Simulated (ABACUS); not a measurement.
# Geometry relaxation of Ta (part 1 of 2)

System: Ta (Im-3m, 1 atom in the cell).
Method: Kohn-Sham DFT of a periodic cell, revTPSS, SG15 ONCV 1.2 PBE, no spin polarisation (ABACUS 3.10.1).

The structure derives from an entry of the Crystallography Open Database.

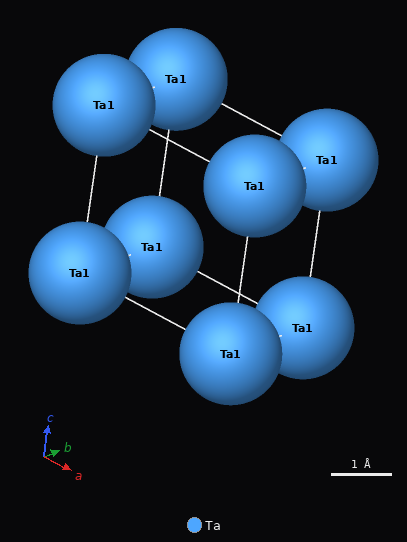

The input geometry (spheres-only view of the cell of the calculation, seen slightly off an axis; atoms are numbered from 1 in the order of the input).

The input
```
INPUT_PARAMETERS
suffix              Ta
calculation         cell-relax
basis_type          pw
pseudo_dir          ./
latname             bcc
symmetry            1
dft_functional      MGGA_X_REVTPSS+MGGA_C_REVTPSS
ecutwfc             69
pseudo_rcut         10
nspin               1
nbands              18
ks_solver           dav
smearing_method     fd
smearing_sigma      0.00367493
scf_thr             1e-08
scf_nmax            100
mixing_type         broyden
mixing_beta         0.7
cal_force           1
cal_stress          1
mixing_tau          1
relax_nmax          60
force_thr_ev        0.005
relax_method        cg
out_stru            1
stress_thr          0.2
kpar                4
```

File STRU
```
ATOMIC_SPECIES
Ta 180.9479 Ta_ONCV_PBE-1.2.upf

LATTICE_CONSTANT
6.2409339101

ATOMIC_POSITIONS
Direct

Ta
0.0
1
0.0000000000 0.0000000000 0.0000000000 1 1 1
```

File KPT
```
K_POINTS
0
Gamma
7 7 7 0 0 0
```

Machine: 4 threads of Intel Xeon (Granite Rapids), 16 GiB of memory available, shared host.

Command:
```bash
OMP_NUM_THREADS=1 mpirun -np 4 abacus > log
```

Log
```
ABACUS v3.10.1

               Atomic-orbital Based Ab-initio Computation at UStc

 ------------------------------------------------------------------------------------

 READING GENERAL INFORMATION
                           global_out_dir = OUT.Ta/
                           global_in_card = INPUT
                               pseudo_dir = ./
                              orbital_dir =
                                    DSIZE = 4
                                    GSIZE = 1

 READING UNITCELL INFORMATION
                                    ntype = 1
                  lattice constant (Bohr) = 6.24093
              lattice constant (Angstrom) = 3.30256

 READING ATOM TYPE 1
                               atom label = Ta
                      L=0, number of zeta = 1
                      L=1, number of zeta = 1
                      L=2, number of zeta = 1
             number of atom for this type = 1

                        TOTAL ATOM NUMBER = 1
DIRECT COORDINATES
    atom                   x                   y                   z     mag                  vx                  vy                  vz
taud_Ta1            0.0000000000        0.0000000000        0.0000000000  0.0000        0.0000000000        0.0000000000        0.0000000000

                          Volume (Bohr^3) = 121.54
                             Volume (A^3) = 18.0103

 Lattice vectors: (Cartesian coordinate: in unit of a_0)
                 +0.5                +0.5                +0.5
                 -0.5                +0.5                +0.5
                 -0.5                -0.5                +0.5
 Reciprocal vectors: (Cartesian coordinate: in unit of 2 pi/a_0)
                   +1                  -0                  +1
                   -1                  +1                  -0
                   +0                  -1                  +1
 The esolver type has been set to : ksdft_pw

                PAO radial cut off (Bohr) = 10

 Read in pseudopotential file is Ta_ONCV_PBE-1.2.upf
                     pseudopotential type = NC
          exchange-correlation functional = PBE
                 nonlocal core correction = 0
                        valence electrons = 27
                                     lmax = 3
                           number of zeta = 0
                     number of projectors = 8
                           L of projector = 0
                           L of projector = 0
                           L of projector = 1
                           L of projector = 1
                           L of projector = 2
                           L of projector = 2
                           L of projector = 3
                           L of projector = 3
 XC functional updated to : MGGA_X_REVTPSS+MGGA_C_REVTPSS
          exchange-correlation functional = MGGA_X_REVTPSS+MGGA_C_REVTPSS
     initial pseudo atomic orbital number = 0

 SETUP THE ELECTRONS NUMBER
            electron number of element Ta = 27
      total electron number of element Ta = 27
            AUTOSET number of electrons:  = 27
                           occupied bands = 14
                                   NBANDS = 18
                                   NLOCAL = 9

%%%%%%%%%%%%%%%%%%%%%%%%%%%%%%%%%%%%%%%%%%%%%%%%%%%%%%%%%%%%%%%%%%%%%%%%%%%%%%%%%%%%%%%%%%%%%%%%%%%%%%%%%%
 Warning: the number of valence electrons in pseudopotential > 5 for Ta: [Xe] 4f14 5d3 6s2
 Pseudopotentials with additional electrons can yield (more) accurate outcomes, but may be less efficient.
 If you're confident that your chosen pseudopotential is appropriate, you can safely ignore this warning.
%%%%%%%%%%%%%%%%%%%%%%%%%%%%%%%%%%%%%%%%%%%%%%%%%%%%%%%%%%%%%%%%%%%%%%%%%%%%%%%%%%%%%%%%%%%%%%%%%%%%%%%%%%

 SETUP THE PLANE WAVE BASIS
 energy cutoff for charge/potential (unit:Ry) = 276
            fft grid for charge/potential = [ 30, 30, 30 ]
                        fft grid division = [ 1, 1, 1 ]
        big fft grid for charge/potential = [ 30, 30, 30 ]
                                     nbxx = 27000
                                     nrxx = 27000

 SETUP PLANE WAVES FOR CHARGE/POTENTIAL
                    number of plane waves = 9453
                         number of sticks = 611

 PARALLEL PW FOR CHARGE/POTENTIAL
     PROC   COLUMNS(POT)             PW
        1            611           9453
 --------------- sum -------------------
        1            611           9453
                            number of |g| = 127
                                  max |g| = 272
                                  min |g| = 0

----------- Double Check Mixing Parameters Begin ------------
mixing_type: broyden
mixing_beta: 0.7
mixing_gg0: 1
mixing_gg0_min: 0.1
mixing_ndim: 8
----------- Double Check Mixing Parameters End ------------

 LATTICE VECTORS: (CARTESIAN COORDINATE: IN UNIT OF A0)
                 +0.5                +0.5                +0.5
                 -0.5                +0.5                +0.5
                 -0.5                -0.5                +0.5
                       right hand lattice = 1
                                   NORM_A = 0.866025
                                   NORM_B = 0.866025
                                   NORM_C = 0.866025
                           ALPHA (DEGREE) = 70.5288
                           BETA  (DEGREE) = 109.471
                           GAMMA (DEGREE) = 70.5288

 The lattice vectors have been changed (STRU_SIMPLE.cif)

(for optimal symmetric configuration:)
                             BRAVAIS TYPE = 2
                     BRAVAIS LATTICE NAME = 02. Cubic I (body-centered)
                                    ibrav = 2
                                    IBRAV = 2
                                  BRAVAIS = BODY CENTERED CUBIC
                       LATTICE CONSTANT A = 1
Original cell was already a primitive cell.
                        ROTATION MATRICES = 48
              PURE POINT GROUP OPERATIONS = 48
                   SPACE GROUP OPERATIONS = 48
                              POINT GROUP = O_h
               POINT GROUP IN SPACE GROUP = O_h

 SETUP K-POINTS
                                    nspin = 1
                   Input type of k points = Monkhorst-Pack(Gamma)
                                   nkstot = 343
                       right hand lattice = 1
(for reciprocal lattice: )
                             BRAVAIS TYPE = 3
                     BRAVAIS LATTICE NAME = 03. Cubic F (face-centered)
                                    ibrav = 3
                       right hand lattice = 1
(for k-lattice: )
                             BRAVAIS TYPE = 3
                     BRAVAIS LATTICE NAME = 03. Cubic F (face-centered)
                                    ibrav = 3
                       right hand lattice = 1
                        ROTATION MATRICES = 48
                               nkstot_ibz = 20
K-POINTS REDUCTION ACCORDING TO SYMMETRY
     IBZ    DIRECT_X    DIRECT_Y    DIRECT_Z  WEIGHT  ibz2bz
       1  0.00000000  0.00000000  0.00000000  0.0029       0
       2  0.14285714  0.14285714  0.00000000  0.0350       1
       3  0.28571429  0.28571429  0.00000000  0.0350       2
       4  0.42857143  0.42857143  0.00000000  0.0350       3
       5  0.14285714  0.28571429  0.14285714  0.0700       9
       6  0.28571429  0.42857143  0.14285714  0.1399      10
       7  0.42857143 -0.14285714  0.42857143  0.0700      11
       8  0.42857143 -0.28571429  0.28571429  0.0700      18
       9  0.14285714  0.14285714  0.14285714  0.0175      57
      10  0.14285714  0.28571429  0.28571429  0.0700      58
      11  0.42857143  0.42857143  0.14285714  0.0700      59
      12  0.28571429  0.42857143  0.28571429  0.0700      66
      13  0.42857143 -0.28571429  0.42857143  0.0700      67
      14  0.14285714  0.42857143  0.14285714  0.0233      71
      15  0.42857143 -0.14285714  0.28571429  0.0700      78
      16  0.28571429 -0.28571429  0.28571429  0.0233      86
      17  0.28571429  0.28571429  0.28571429  0.0175     114
      18  0.28571429  0.42857143  0.42857143  0.0700     115
      19  0.42857143 -0.42857143  0.42857143  0.0233     123
      20  0.42857143  0.42857143  0.42857143  0.0175     171

                               nkstot now = 20
[... K-POINTS DIRECT COORDINATES: 20 rows ...]

           k-point number in this process = 5
       minimum distributed K point number = 5
[... stars of the k points ...]

[... K-POINTS CARTESIAN COORDINATES: 5 rows ...]

[... K-POINTS DIRECT COORDINATES: 5 rows ...]

 SETUP PLANE WAVES FOR WAVE FUNCTIONS
     energy cutoff for wavefunc (unit:Ry) = 69
              fft grid for wave functions = [ 30, 30, 30 ]
                    number of plane waves = 1481
                         number of sticks = 173

 PARALLEL PW FOR WAVE FUNCTIONS
     PROC   COLUMNS(POT)             PW
        1            173           1481
 --------------- sum -------------------
        1            173           1481

 SETUP NONLOCAL PSEUDOPOTENTIALS IN PLANE WAVE BASIS
 Ta non-local projectors:
 projector 1 L=0
 projector 2 L=0
 projector 3 L=1
 projector 4 L=1
 projector 5 L=2
 projector 6 L=2
 projector 7 L=3
 projector 8 L=3
      TOTAL NUMBER OF NONLOCAL PROJECTORS = 32

 Init Non-Local PseudoPotential table :
 Init Non-Local-Pseudopotential done.

                                     npwx = 1205

 -------------------------------------------
 STEP OF RELAXATION : 1
 -------------------------------------------
                                 init_chg = atomic

 PW ALGORITHM --------------- ION=   1  ELEC=   1--------------------------------
 Notice: Threshold on eigenvalues was too large.
 hsover_error=0.27 > DRHO=0.0744046
 Origin diag ethr = 0.01
 New diag ethr = 0.000275572

 Density error is 0.0738810692311
                          Error Threshold = 0.000275572470528
----------------------------------------------------------
     Energy           Rydberg                 eV
----------------------------------------------------------
 E_KohnSham     -495.9905481432      -6748.2976088915
 E_Harris       -498.9298737946      -6788.2891860278
 E_Fermi        2.1964476162         29.8842029392
----------------------------------------------------------

 PW ALGORITHM --------------- ION=   1  ELEC=   2--------------------------------

 Density error is 0.0101813434735
                          Error Threshold = 0.000273633589745
----------------------------------------------------------
     Energy           Rydberg                 eV
----------------------------------------------------------
 E_KohnSham     -496.0690615981      -6749.3658392466
 E_Harris       -494.8668642578      -6733.0091052982
 E_Fermi        2.1639483541         29.4420277932
----------------------------------------------------------

 PW ALGORITHM --------------- ION=   1  ELEC=   3--------------------------------

 Density error is 0.000952998174917
                          Error Threshold = 3.77086795316e-05
----------------------------------------------------------
     Energy           Rydberg                 eV
----------------------------------------------------------
 E_KohnSham     -496.0772778990      -6749.4776277563
 E_Harris       -496.0410679896      -6748.9849666636
 E_Fermi        2.1695179973         29.5178066773
----------------------------------------------------------

 PW ALGORITHM --------------- ION=   1  ELEC=   4--------------------------------

 Density error is 0.000125837576169
                          Error Threshold = 3.52962287006e-06
----------------------------------------------------------
     Energy           Rydberg                 eV
----------------------------------------------------------
 E_KohnSham     -496.0777697455      -6749.4843196711
 E_Harris       -496.1899932765      -6751.0111991424
 E_Fermi        2.1689190266         29.5096572622
----------------------------------------------------------

 PW ALGORITHM --------------- ION=   1  ELEC=   5--------------------------------

 Density error is 5.22502486534e-06
                          Error Threshold = 4.66065096923e-07
----------------------------------------------------------
     Energy           Rydberg                 eV
----------------------------------------------------------
 E_KohnSham     -496.0778102025      -6749.4848701166
 E_Harris       -496.0619608791      -6749.2692290091
 E_Fermi        2.1685765442         29.5049975500
----------------------------------------------------------

 PW ALGORITHM --------------- ION=   1  ELEC=   6--------------------------------

 Density error is 4.35840504383e-08
                          Error Threshold = 1.93519439457e-08
----------------------------------------------------------
     Energy           Rydberg                 eV
----------------------------------------------------------
 E_KohnSham     -496.0778108975      -6749.4848795723
 E_Harris       -496.0745482012      -6749.4404883125
 E_Fermi        2.1686049276         29.5053837264
----------------------------------------------------------

 PW ALGORITHM --------------- ION=   1  ELEC=   7--------------------------------

 Density error is 1.47777527073e-09
                          Error Threshold = 1.61422409031e-10
----------------------------------------------------------
     Energy           Rydberg                 eV
----------------------------------------------------------
 E_KohnSham     -496.0778109375      -6749.4848801164
 E_KS(sigma->0) -496.0776244053      -6749.4823422157
 E_Harris       -496.0782671695      -6749.4910874716
 E_band         14.1316041345        192.2703381097
 E_one_elec     -128.7795502916      -1752.1356698429
 E_Hartree      97.7760982074        1330.3120638285
 E_xc           -39.9771616716       -543.9171886005
 E_Ewald        -425.0968241174      -5783.7390097002
 E_entropy(-TS) -0.0003730644        -0.0050758014
 E_descf        0.0000000000         0.0000000000
 E_exx          0.0000000000         0.0000000000
 E_Fermi        2.1686197985         29.5055860547
----------------------------------------------------------
```
